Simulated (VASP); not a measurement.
# MgO (Periclase): excitons from the Bethe-Salpeter equation

Wanted: the lowest vertical excitons of MgO (Periclase) and its absorption. The cell is of the rock-salt type, one of the forms listed for this formula. The start is a cell from a database of measured crystal structures.

Main program and level: VASP 6.6.1; PBE; plane waves and PAW (Mg_GW, O_GW), in the first sound run; inputs show where later runs differ.

Experimental background.

For MgO, rocksalt (bulk crystal), “Electronic structure of alkaline earth and post-transition metal oxides” (2009, arxiv:0908.1581) quotes earlier work: band gap (literature experimental gap) 7.83 eV [Literature value based on experiment; other listed experimental values range from 7.7 to …].

The database entry behind the starting cell differs from later determinations by our own check (about 0.1 % long), so it need not match the best structure at ambient conditions.

## (1) Set-up

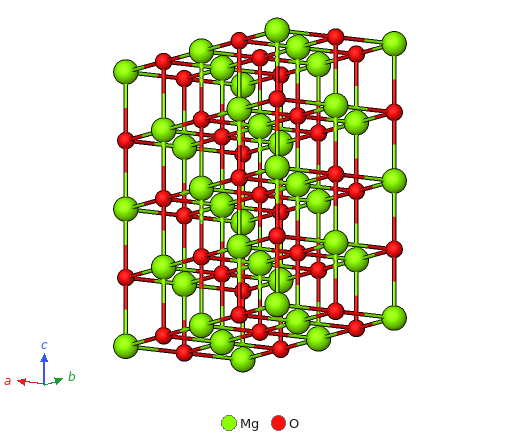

Start, viewed from a free direction; magnesium green, oxygen red. 1×2×2 cells are drawn. This picture shows the conventional cell, with its axes. Some periodic images of atoms are drawn too.

Structure file:

```cif
data_structure
_symmetry_space_group_name_H-M 'P 1'
_symmetry_Int_Tables_number 1
_cell_length_a 2.9819
_cell_length_b 2.9819
_cell_length_c 2.9819
_cell_angle_alpha 60.000
_cell_angle_beta 60.000
_cell_angle_gamma 60.000
_cell_volume 18.75
loop_
_atom_site_label
_atom_site_type_symbol
_atom_site_fract_x
_atom_site_fract_y
_atom_site_fract_z
_atom_site_occupancy
Mg1 Mg 0.00000 0.00000 0.00000 1
O2 O 0.50000 0.50000 0.50000 1
```

## (2) Ground state

The orbitals come from a self-consistent PBE run with a tight EDIFF and a narrow smearing. KPOINTS_OPT adds the bands along a path, which shows whether the mesh holds the band edges.

Contents of INCAR:

```
SYSTEM = MgO
PREC = Accurate
ENCUT = 440
EDIFF = 1E-08
NELM = 100
ISMEAR = 0
SIGMA = 0.01
LREAL = .FALSE.
ALGO = Normal
GGA = PE
NBANDS = 10
LORBIT = 11
LWAVE = .TRUE.
LCHARG = .FALSE.
KPAR = 8
```

Contents of POSCAR:

```
MgO
1.0
    0.0000000000      2.1085000000      2.1085000000
    2.1085000000      0.0000000000      2.1085000000
    2.1085000000      2.1085000000      0.0000000000
Mg O
1 1
Direct
    0.0000000000      0.0000000000      0.0000000000
    0.5000000000      0.5000000000      0.5000000000
```

Contents of KPOINTS:

```
Automatic mesh
0
Gamma
4 4 4
0 0 0
```

Contents of KPOINTS_OPT:

```
Line mode
12
Line-mode
Reciprocal
  0.00000000   0.00000000   0.00000000 GAMMA
  0.50000000   0.00000000   0.50000000 X

  0.50000000   0.00000000   0.50000000 X
  0.50000000   0.25000000   0.75000000 W

  0.50000000   0.25000000   0.75000000 W
  0.37500000   0.37500000   0.75000000 K

  0.37500000   0.37500000   0.75000000 K
  0.00000000   0.00000000   0.00000000 GAMMA

  0.00000000   0.00000000   0.00000000 GAMMA
  0.50000000   0.50000000   0.50000000 L

  0.50000000   0.50000000   0.50000000 L
  0.62500000   0.25000000   0.62500000 U

  0.62500000   0.25000000   0.62500000 U
  0.50000000   0.25000000   0.75000000 W

  0.50000000   0.25000000   0.75000000 W
  0.50000000   0.50000000   0.50000000 L

  0.50000000   0.50000000   0.50000000 L
  0.37500000   0.37500000   0.75000000 K

  0.62500000   0.25000000   0.62500000 U
  0.50000000   0.00000000   0.50000000 X
```

PAW data sets: Mg_GW and O_GW (PBE family, release 64).

Run with:

```sh
$ mpirun -np 8 vasp_std
```

Log:

```text
[banner, memory and clock lines left out]
running    8 mpi-ranks, on    1 nodes
 distrk:  each k-point on    1 cores,    8 groups
 distr:  one band on    1 cores,    1 groups

 POSCAR found type information on POSCAR MgO
 POSCAR found :  2 types and       2 ions
|                                                                             |
|           W    W    AA    RRRRR   N    N  II  N    N   GGGG   !!!           |
|           W    W   A  A   R    R  NN   N  II  NN   N  G    G  !!!           |
|           W    W  A    A  R    R  N N  N  II  N N  N  G       !!!           |
|           W WW W  AAAAAA  RRRRR   N  N N  II  N  N N  G  GGG   !            |
|           WW  WW  A    A  R   R   N   NN  II  N   NN  G    G                |
|           W    W  A    A  R    R  N    N  II  N    N   GGGG   !!!           |
|                                                                             |
|     For optimal performance we recommend to set                             |
|       NCORE = 2 up to number-of-cores-per-socket                            |
|     NCORE specifies how many cores store one orbital (NPAR=cpu/NCORE).      |
|     This setting can greatly improve the performance of VASP for DFT.       |
|     The default, NCORE=1 might be grossly inefficient on modern             |
|     multi-core architectures or massively parallel machines. Do your        |
|     Unfortunately you need to use the default for GW and RPA                |
|     calculations (for HF NCORE is supported but not extensively tested      |
|     yet).                                                                   |
|                                                                             |

 LDA part: xc-table for (Slater+PW92), standard interpolation
 POSCAR, INCAR and KPOINTS ok, starting setup
 FFT: planning ... GRIDC
 FFT: planning ... GRID_SOFT
 FFT: planning ... GRID
 WAVECAR not read
 entering main loop
       N       E                     dE             d eps       ncg     rms          rms(c)
DAV:   1     0.380786457651E+02    0.38079E+02   -0.47079E+03   160   0.674E+02
DAV:   2    -0.118403672487E+02   -0.49919E+02   -0.48010E+02   174   0.218E+02
DAV:   3    -0.134628319953E+02   -0.16225E+01   -0.16193E+01   224   0.359E+01
DAV:   4    -0.134715810964E+02   -0.87491E-02   -0.87478E-02   190   0.290E+00
DAV:   5    -0.134716836548E+02   -0.10256E-03   -0.10253E-03   194   0.294E-01    0.713E+00
DAV:   6    -0.119303609803E+02    0.15413E+01   -0.89720E+00   230   0.280E+01    0.233E+00
DAV:   7    -0.119128419095E+02    0.17519E-01   -0.50324E-02   182   0.318E+00    0.136E+00
DAV:   8    -0.119058767899E+02    0.69651E-02   -0.28699E-02   182   0.296E+00    0.168E-01
DAV:   9    -0.119058500052E+02    0.26785E-04   -0.25607E-03   236   0.603E-01    0.833E-02
DAV:  10    -0.119058637008E+02   -0.13696E-04   -0.52562E-04   174   0.263E-01    0.716E-03
DAV:  11    -0.119058639267E+02   -0.22595E-06   -0.54376E-06   196   0.251E-02    0.321E-03
DAV:  12    -0.119058638921E+02    0.34603E-07   -0.34462E-07   182   0.648E-03    0.149E-03
DAV:  13    -0.119058638232E+02    0.68920E-07   -0.18156E-07   208   0.480E-03    0.747E-05
DAV:  14    -0.119058637984E+02    0.24834E-07   -0.90112E-10   114   0.393E-04    0.151E-05
DAV:  15    -0.119058637929E+02    0.55010E-08   -0.13578E-10   104   0.184E-04
   1 F= -.11905864E+02 E0= -.11905864E+02  d E =-.592685E-76
 Start KPOINTS_OPT (optional k-point list driver)
k-point batch [1-8\120]
       N       E                     dE             ncg
DAV:   1     0.312454837012E+03   -0.29526E+03      160
DAV:   2    -0.863316820464E+02   -0.39879E+03      178
DAV:   3    -0.103930062506E+03   -0.17598E+02      228
DAV:   4    -0.103991880868E+03   -0.61818E-01      184
DAV:   5    -0.103992377800E+03   -0.49693E-03      202
DAV:   6    -0.103992385020E+03   -0.72199E-05      192
DAV:   7    -0.103992385113E+03   -0.92708E-07      218
DAV:   8    -0.103992385114E+03   -0.98802E-09      200
[...]
k-point batch [113-120\120]
       N       E                     dE             ncg
DAV:   1     0.129839011548E+03   -0.27168E+04      184
DAV:   2    -0.149583054431E+03   -0.27942E+03      176
DAV:   3    -0.158534018635E+03   -0.89510E+01      202
DAV:   4    -0.158582437153E+03   -0.48419E-01      224
DAV:   5    -0.158582620420E+03   -0.18327E-03      208
DAV:   6    -0.158582621219E+03   -0.79888E-06      232
DAV:   7    -0.158582621219E+03   -0.33060E-09      212
 writing wavefunctions
```

Elapsed: 1.8 s, on 8 MPI ranks of Intel Xeon 6975P-C (Granite Rapids), shared host; peak memory 0.9 GiB; 9.4 s of CPU time.

The logs omit lines about the potential files and the build; timing stands in the text.

Parts of OUTCAR (step 2):

```text
ion  position               nearest neighbor table
   1  0.000  0.000  0.000-   2 2.11   2 2.11   2 2.11   2 2.11   2 2.11   2 2.11
   2  0.500  0.500  0.500-   1 2.11   1 2.11   1 2.11   1 2.11   1 2.11   1 2.11

  LATTYP: Found a face centered cubic cell.
 ALAT       =     4.2170000000

 Subroutine GETGRP returns: Found 48 space group operations
 (whereof 48 operations were pure point group operations)

The static configuration has the point symmetry O_h .

 Found      8 irreducible k-points:

   k-points           NKPTS =      8   k-points in BZ     NKDIM =      8   number of bands    NBANDS=     10

   dimension x,y,z NGX =    20 NGY =   20 NGZ =   20
   dimension x,y,z NGXF=    40 NGYF=   40 NGZF=   40

   ENCUT  =  440.0 eV  32.34 Ry    5.69 a.u.   5.10  5.10  5.10*2*pi/ulx,y,z

   NELECT =       8.0000    total number of electrons

 k-points in reciprocal lattice and weights: Automatic mesh
   0.00000000  0.00000000  0.00000000       0.016
   0.25000000  0.00000000  0.00000000       0.125
   0.50000000  0.00000000  0.00000000       0.062
   0.25000000  0.25000000  0.00000000       0.094
   0.50000000  0.25000000  0.00000000       0.375
  -0.25000000  0.25000000  0.00000000       0.188
   0.50000000  0.50000000  0.00000000       0.047
  -0.25000000  0.50000000  0.25000000       0.094

 average (electrostatic) potential at core
       1 -35.0804       2 -69.6042

 E-fermi :   3.3024

 k-point     1 :       0.0000    0.0000    0.0000
  band No.  band energies     occupation
      1     -14.0781      2.00000
      2       3.1730      2.00000
      3       3.1730      2.00000
      4       3.1730      2.00000
      5       7.8564      0.00000
      6      18.9482      0.00000
      7      18.9482      0.00000
      8      18.9482      0.00000
      9      22.8558      0.00000
    ...

 k-point     2 :       0.2500    0.0000    0.0000
  band No.  band energies     occupation
      1     -13.4931      2.00000
      2       0.5198      2.00000
      3       2.8373      2.00000
      4       2.8373      2.00000
      5      10.2219      0.00000
      6      15.7187      0.00000
      7      19.7684      0.00000
      8      19.7684      0.00000
      9      23.2214      0.00000
    ...

 k-point     3 :       0.5000    0.0000    0.0000
  band No.  band energies     occupation
      1     -12.8016      2.00000
      2      -1.4337      2.00000
      3       2.5262      2.00000
      4       2.5262      2.00000
      5      11.0395      0.00000
      6      15.7336      0.00000
      7      19.3904      0.00000
      8      19.3904      0.00000
      9      23.9698      0.00000
    ...

  Total       -0.0307449     -0.0307449     -0.0307449      0.0000000      0.0000000     -0.0000000
  in kB       -2.6274438     -2.6274438     -2.6274438      0.0000000      0.0000000     -0.0000000
  external PRESSURE =      -2.6274438 kB  Pullay stress =       0.0000000 kB

  energy-cutoff  :      440.00
  volume of cell :       18.75
      direct lattice vectors                 reciprocal lattice vectors
     0.000000000  2.108500000  2.108500000    -0.237135404  0.237135404  0.237135404
     2.108500000  0.000000000  2.108500000     0.237135404 -0.237135404  0.237135404
     2.108500000  2.108500000  0.000000000     0.237135404  0.237135404 -0.237135404

 POSITION                                       TOTAL-FORCE (eV/Angst)
 -----------------------------------------------------------------------------------
      0.00000      0.00000      0.00000         0.000000     -0.000000     -0.000000
      2.10850      2.10850      2.10850        -0.000000      0.000000      0.000000
 -----------------------------------------------------------------------------------
    total drift:                                0.000000      0.000000      0.000000

  FREE ENERGIE OF THE ION-ELECTRON SYSTEM (eV)
  ---------------------------------------------------
  free  energy   TOTEN  =       -11.9058637929 eV

  energy  without entropy=      -11.9058637929  energy(sigma->0) =      -11.90586379

 total charge
# of ion       s       p       d       tot
------------------------------------------
    1        0.145   0.178   0.079   0.402
    2        1.520   3.519   0.000   5.039
--------------------------------------------------
tot          1.665   3.697   0.079   5.441

[... 3 further parts left out ...]
```

This step gave:

* free energy (TOTEN): -11.91 eV
* Fermi energy: 3.302 eV
* pressure: -0.2627 GPa
* least gap on mesh and path: 4.683 eV
* least direct gap on mesh and path: 4.683 eV

The highest empty bands on the path are converged less tightly, to about 0.1 eV. Electronic bands along the path, in eV, zero at the valence-band top; v1 is the highest filled band, c1 the lowest empty one:

```csv
point,v3,v2,v1,c1,c2
Γ,0.00,0.00,0.00,4.68,15.78
X,-4.07,-1.34,-1.34,9.11,9.91
W,-2.95,-2.95,-1.76,11.62,11.62
K,-3.48,-2.70,-1.14,10.07,11.72
Γ,0.00,0.00,0.00,4.68,15.78
L,-4.61,-0.65,-0.65,7.87,12.56
U,-3.48,-2.70,-1.14,10.07,11.72
W,-2.95,-2.95,-1.76,11.62,11.62
L,-4.61,-0.65,-0.65,7.87,12.56
K,-3.48,-2.70,-1.14,10.07,11.72
jump to U,-3.48,-2.70,-1.14,10.07,11.72
X,-4.07,-1.34,-1.34,9.11,9.91
```

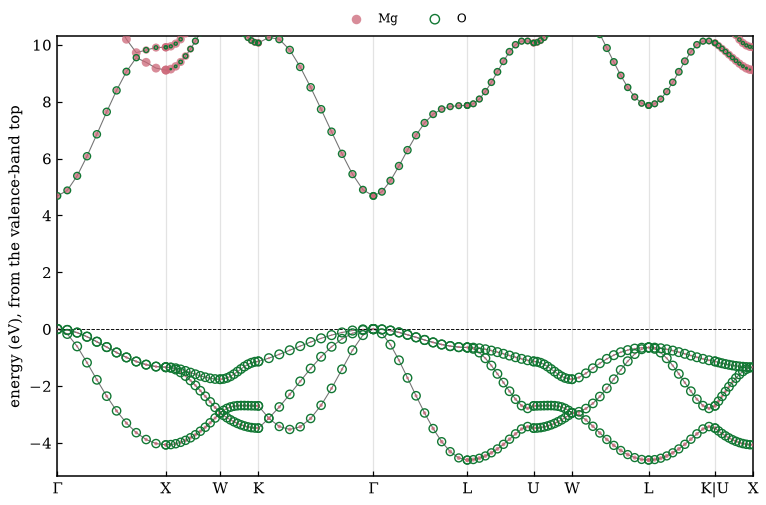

Electronic bands along the path; dots are coloured as in the legend, and their area grows with the weight.

The cell has a gap of 4.68 eV on mesh and path.

## (3) Empty bands

The next step needs empty bands that the ground-state run didn't converge, so the Hamiltonian is diagonalised exactly for NBANDS bands, in a single step. LOPTICS writes the k-derivatives of the orbitals (WAVEDER), which give the long-wavelength limit of the screening.

Contents of INCAR:

```
SYSTEM = MgO
PREC = Accurate
ENCUT = 440
ISMEAR = 0
SIGMA = 0.01
LREAL = .FALSE.
GGA = PE
NBANDS = 48
ALGO = Exact
NELM = 1
LWAVE = .TRUE.
LCHARG = .FALSE.
LOPTICS = .TRUE.
NEDOS = 1000
CSHIFT = 0.1
```

POSCAR is that of step 2.

KPOINTS is that of step 2.

Run with:

```sh
$ mpirun -np 8 vasp_std
```

Log:

```text
[banner, memory and clock lines left out]
running    8 mpi-ranks, on    1 nodes
 distrk:  each k-point on    8 cores,    1 groups
 distr:  one band on    1 cores,    8 groups

 POSCAR found type information on POSCAR MgO
 POSCAR found :  2 types and       2 ions
 [... a notice as in an earlier step ...]

 LDA part: xc-table for (Slater+PW92), standard interpolation
 found WAVECAR, reading the header
  number of bands has changed, file:    10 present:    48
  trying to continue reading WAVECAR, but it might fail
 POSCAR, INCAR and KPOINTS ok, starting setup
 FFT: planning ... GRIDC
 FFT: planning ... GRID_SOFT
 FFT: planning ... GRID
 reading WAVECAR
 random initialization beyond band           10
 the WAVECAR file was read successfully
 initial charge from wavefunction
 entering main loop
       N       E                     dE             d eps       ncg     rms          rms(c)
DIA:   1    -0.119058637915E+02   -0.11906E+02    0.00000E+00     0   0.000E+00
   1 F= -.11905864E+02 E0= -.11905864E+02  d E =-.839152E-21
 writing wavefunctions
 optical routines
 imaginary and real dielectric function
 recalculating local potential from charge density
 direction            1
 direction            2
 direction            3
```

Run time: 1.2 s. Hardware: 8 MPI ranks; peak memory 0.83 GiB; 4.8 s of CPU time.

From OUTCAR (step 3):

```text
The static configuration has the point symmetry O_h .

 Found      8 irreducible k-points:

   k-points           NKPTS =      8   k-points in BZ     NKDIM =      8   number of bands    NBANDS=     48

   NELECT =       8.0000    total number of electrons

 E-fermi :   3.2365

 k-point     2 :       0.2500    0.0000    0.0000
  band No.  band energies     occupation
      1     -13.4931      2.00000
      2       0.5199      2.00000
      3       2.8373      2.00000
      4       2.8373      2.00000
      5      10.2219      0.00000
      6      15.7187      0.00000
      7      19.7684      0.00000
      8      19.7684      0.00000
      9      23.2214      0.00000
    ...

  Total       -0.0308325     -0.0308325     -0.0308325     -0.0000000      0.0000000     -0.0000000
  in kB       -2.6349292     -2.6349292     -2.6349292     -0.0000000      0.0000000     -0.0000000
  external PRESSURE =      -2.6349292 kB  Pullay stress =       0.0000000 kB

 POSITION                                       TOTAL-FORCE (eV/Angst)
 -----------------------------------------------------------------------------------
      0.00000      0.00000      0.00000         0.000000      0.000000     -0.000000
      2.10850      2.10850      2.10850        -0.000000     -0.000000      0.000000
 -----------------------------------------------------------------------------------
    total drift:                                0.000000      0.000000      0.000000

  FREE ENERGIE OF THE ION-ELECTRON SYSTEM (eV)
  ---------------------------------------------------
  free  energy   TOTEN  =       -11.9058637915 eV

  energy  without entropy=      -11.9058637915  energy(sigma->0) =      -11.90586379

 plasma frequency squared (from intraband transitions) (eV^2)
  --------------------------------------------------------------------------------------
       0.000       0.000      -0.000
       0.000       0.000       0.000
      -0.000       0.000       0.000

[... 13 parts as in an earlier step ...]
```

WAVECAR now holds 48 bands for 8 electrons. Its independent-particle dielectric tensor has xx, yy, zz = 3.4, 3.4, 3.4 on this mesh, which isn't tested for convergence in mesh or bands and lacks local fields.

(Continued in part 2 of 3.)

[Lines on the potential files, build, host, timing and source positions are cut from VASP's logs without a mark.]

[Logs are printed without paths, hosts, clocks, repeated set-up lines and the standing remarks that a program may print on its own settings, such as how far it seeks lower states.]

[Hosts, paths, dates, database ids (printed as entryN), source tags and the programs' standing remarks are cut or masked in the printed files.]

[Pressures printed for these runs are not shown converged in the cutoff: they can be off by several GPa and have the wrong sign.]

[In band tables of VASP the shares of atoms and orbitals are scaled to a sum of 1 inside the atoms' spheres.]
